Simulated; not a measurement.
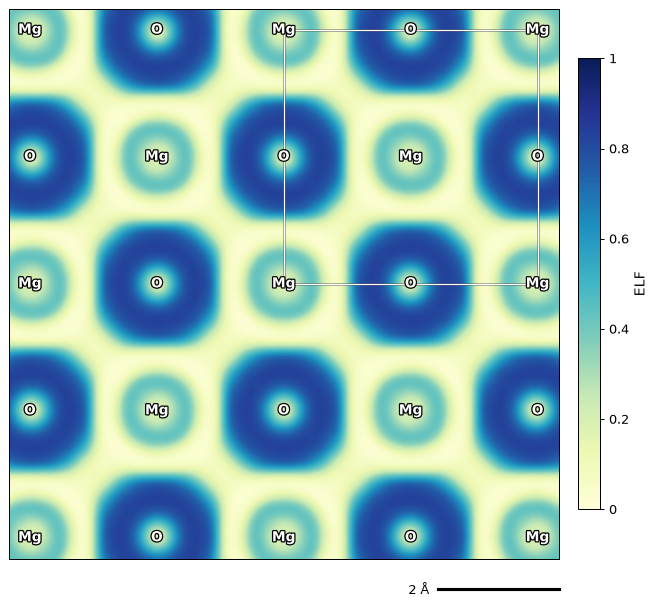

Figure. MgO. Electron localisation function on the (010) plane of the conventional cell.

Space group Fm-3m.

Computed with DFT, PBEsol, PAW with the program's default frozen-core files, scalar-relativistic; relaxation of cell and atoms.

In a PAW calculation such maps are meaningful between the atoms, not at the nuclei.

Input

```
crystal:
  lattice:
    - [0.0, 2.1085, 2.1085]
    - [2.1085, 0.0, 2.1085]
    - [2.1085, 2.1085, 0.0]
  atoms:
    - { symbol: Mg, position: [0.0, 0.0, 0.0] }
    - { symbol: O, position: [0.5, 0.5, 0.5] }
kpoints:
  mp_grid: { grid: [20, 20, 20] }
scf:
  occupations: { method: fermi_dirac, width: 0.1 }
hamiltonian:
  xc: pbesol
  pseudopotentials: { kind: paw }
relax:
  f_tol: 0.002
  max_steps: 80
  cell: {}
output:
  forces: true
  stress: true
  write_density: true
  write_potential: true
  elf: true
  volumetric_format: npy
```

Command:

```sh
dft run input.yaml --threads 1 --pin off --max-ram 2560MiB --backend cpu --events-out ev --progress --plain --runs-dir out
```

Below, planes, directions and counts refer to the conventional cell (a = 4.21 Å, b = 4.21 Å, c = 4.21 Å, α = 90.00°, β = 90.00°, γ = 90.00°).

The fields are those of the relaxed geometry.

> Describe what can be read from this map.

- Atoms in the plane: Mg and O.
- Mg–O (2.11 Å): the ELF peaks at about 0.85 in the valence shell of O, 0.6 Å from its nucleus, and is about 0.35 at the midpoint (a closed-shell, largely ionic contact).

> Does the calculation make it a metal, or give it a gap?

It is gapped, with a Kohn–Sham gap of 4.6 eV on the k-point mesh, an upper bound to the gap of this method.

Cost: the PBEsol relaxation behind this (2 atoms in its input) took 15 s (wall time) on one thread of Arm Neoverse V1, with a peak memory of 0.34 GiB. The host was shared with other jobs. The program was a development build.
